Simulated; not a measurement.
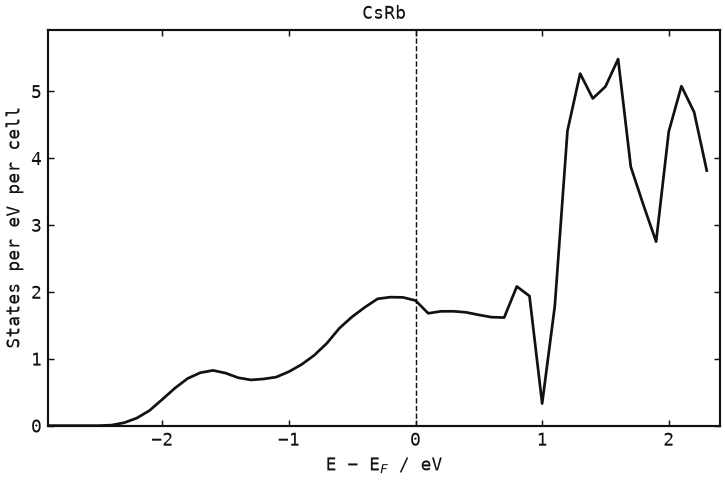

Density of states. Energies are counted from the Fermi level.

Input of the run:

```yaml
crystal:
  lattice: { a: 6.07572756, b: 8.50630526, c: 8.38994002, alpha: 90.0, beta: 90.0, gamma: 90.0 }
  space_group: 65
  setting: { hermann_mauguin: Cmmm }
  reduce_to_primitive: true
  atoms:
    - { symbol: Cs, wyckoff: "2a", position: [0.0, 0.0, 0.0] }
    - { symbol: Rb, wyckoff: "2c", position: [0.5, 0.0, 0.5] }
hamiltonian:
  xc: b3lyp5
  pseudopotentials: { kind: paw }
kpoints:
  mp_grid: { grid: [4, 4, 3] }
scf:
  occupations: { method: gaussian, width: 0.02 }
  n_extra_bands: 6
output:
  forces: true
  stress: true
  eigenvalues: true
  dos: { projected: false, de: 0.05 }
```

System: CsRb, space group Cmmm (No. 65), 2 atoms in the primitive cell.

Computed with an electronic-structure code: B3LYP5, built-in PAW, no spin polarisation, no spin-orbit coupling, 4×4×3 k mesh in the self-consistent step, 420 eV cutoff, Gaussian smearing of 0.02 eV.

Question: Metal or insulator, and how many states lie at the Fermi level?

Answer: It is a metal. The density of states at the Fermi level is about 1.8 per eV and cell (mean within 0.25 eV), or 0.91 per atom.

The density of states comes from the program's own step for it, whose mesh and broadening can differ from those of the self-consistent step. Spin-orbit coupling is left out, which matters for Cs. The k mesh is thin for exact exchange. The PAW data sets were made with another functional. Unscreened exact exchange wrongly thins out the states at the Fermi level of a metal. The cell comes from a database of computed structures, and whether it is the stable form of this composition wasn't checked. The k mesh is thin for a density of states, so fine features aren't converged.

Run time: the run behind this (2 atoms in its input) took 4.8 min of wall time on one thread of Arm Neoverse N1, with a peak memory of 2 GiB. Launch command: `dft run input.yaml --threads 1 --pin off --max-ram 2560MiB --backend cpu --events-out ev --progress --plain --runs-dir out`. The host was shared with other jobs. The program was a development build.
